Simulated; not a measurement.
## Single-point calculation of CH4O

The run: single-point calculation of CH4O. Method and program: RKS wB97M-V/def2-TZVPP.

The geometry comes from this level: PBE0-D4/def2-TZVP.

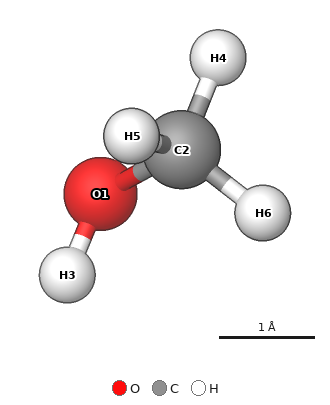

The structure (ball-and-stick view, seen at a tilt; atoms are numbered from 1 in the order of the input).

Summary:

| quantity | value |
| --- | --- |
| outcome | converged |
| total energy | −3148.8398 eV |
| SCF solution under orbital rotations | stable |
| hardware | 4 threads of Arm Neoverse V1, 23 GiB of memory available, shared host |
| wall time | 1.4 s (CPU time 5.1 s) |
| peak memory | 0.48 GiB |

Input:
```yaml
crystal:
  periodic: [false, false, false]
  atoms:
    - {symbol: O, position_ang: [-0.076877, -0.847096, 0.847164]}
    - {symbol: C, position_ang: [1.318196, -0.652322, 0.814546]}
    - {symbol: H, position_ang: [-0.313910, -1.207846, 1.703739]}
    - {symbol: H, position_ang: [1.561163, -0.243820, -0.166869]}
    - {symbol: H, position_ang: [1.658546, 0.062094, 1.574495]}
    - {symbol: H, position_ang: [1.874335, -1.589664, 0.940371]}
basis:
  gaussian: {orbitals: def2-TZVPP}
hamiltonian: {xc: {name: wB97M-V}}
```

Command:
```bash
dft run in.yaml --threads 4 --pin off --events-out ev --progress --plain --max-ram 9574MiB
```

What the program printed:
```
Functional definition: wB97M-V
  name "wB97M-V"
  cite "Mardirossian & Head-Gordon, J. Chem. Phys. 144, 214110 (2016) doi:10.1063/1.4952647"
  cite "Becke, J. Chem. Phys. 107, 8554 (1997) doi:10.1063/1.475007"
  cite "Vydrov & Van Voorhis, J. Chem. Phys. 133, 244103 (2010) doi:10.1063/1.3521275"
  # Of w^i u^j: cxij and so on, Table III.
  parameter omega = 0.3/bohr
  parameter cx = 0.15
  parameter cx01 = 1.007
  parameter cx10 = 0.259
  parameter css00 = 0.443
  parameter css04 = -1.437
  parameter css10 = -4.535
  parameter css20 = -3.390
  parameter css43 = 4.278
  parameter cos00 = 1.000
  parameter cos10 = 1.358
  parameter cos20 = 2.924
  parameter cos21 = -8.812
  parameter cos60 = -1.390
  parameter cos61 = 9.142
  parameter b = 6.0
  parameter c = 0.01
  gx(w, u) = 1 - cx + cx01*u + cx10*w
  gss(w, u) = css00 + css04*u^4 + css10*w + css20*w^2 + css43*w^4*u^3
  gos(w, u) = cos00 + cos10*w + (cos20 + cos21*u)*w^2 + (cos60 + cos61*u)*w^6
  exchange = spin_sum(e_x_unif_sr(omega)*gx(b97_w, b97_u_x)) + cx*exact_x_sr(omega) + exact_x_lr(omega)
  correlation = spin_sum(e_c_pw_mod_same_spin*gss(b97_w, b97_u_same))
      + integral(e_c_pw_mod_opposite_spin*gos(b97_w_opposite, b97_u_opposite)) + vv10(b, c)
567 factors; their error is unknown
150 factors; integrals over basis functions are off by at most 1.1e-5 eV
mean field evaluation 1: about -3145.9763 eV, gradient 4.0e1 eV
mean field evaluation 2: about -3146.3525 eV, gradient 4.0e1 eV
mean field evaluation 4: about -3148.8399 eV, gradient 1.2e0 eV
mean field evaluation 8: about -3148.8396 eV, gradient 3.9e-1 eV
mean field -3148.83978501 eV, -115.7177277389 hartree, gradient 3.0e-5 eV, S^2 0.000000; 0 other end points of the search recorded, 0 dependent functions left out
reference -3148.83981860 eV, -115.7177289733 hartree; 9, 9 occupied and 109, 109 virtual orbitals, 567 factors
Total energy: -3148.83981860 eV, -115.7177289733 hartree
```
